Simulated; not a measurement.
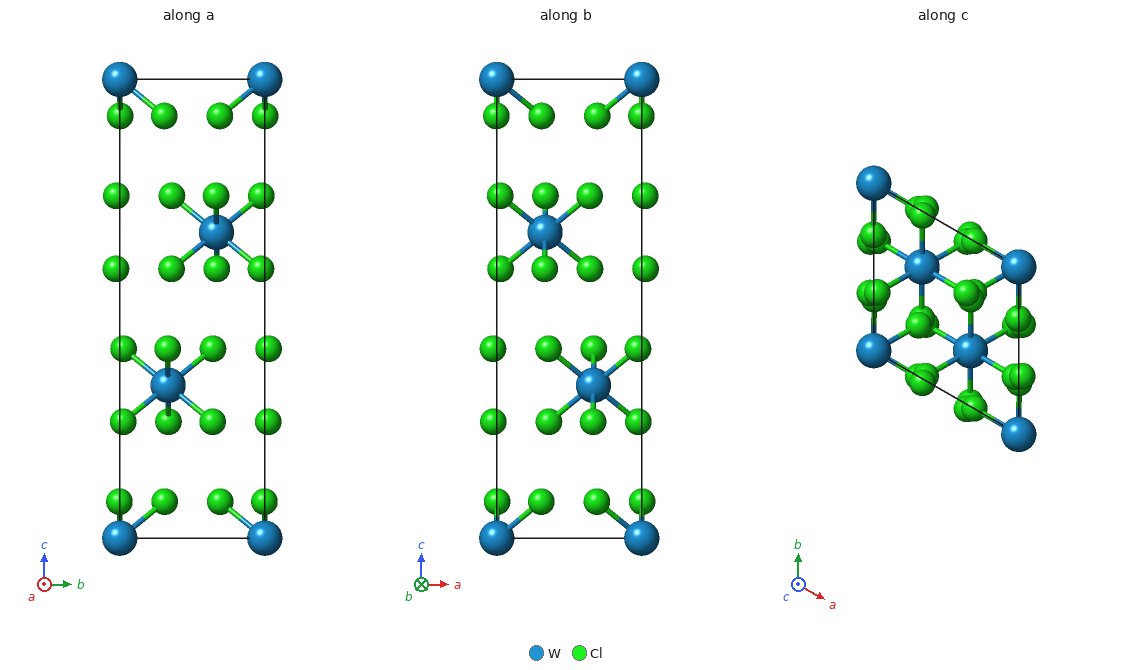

Shown here is a ball-and-stick view of the crystal, taken along the a axis, along the b axis and along the c axis. The parallelepiped is the conventional unit cell.

Cell parameters: a = 6.088 Å, b = 6.088 Å, c = 16.680 Å, α = 90.00°, β = 90.00°, γ = 120.00°.

The composition is WCl$_{6}$.

Question: To which lattice type does it belong?

Answer: Rhombohedral (trigonal R) lattice; the crystal system is trigonal.

Question: What does the coordination shell of Cl look like?

Answer: One W at about 2.3 Å.

Question: What lies around W?

Answer: Each W has six Cl in an octahedral arrangement at about 2.3 Å.

The cell started as a structure as deposited in the Crystallography Open Database. Earlier steps of the study may have refined or changed the cell and positions. It was run through an electronic-structure code as a DFT input.

Cost: the run behind this (7 atoms in its input) needed 9.3 min of wall time on one thread of Arm Neoverse V2. The host was shared with other jobs. The program was a development build.
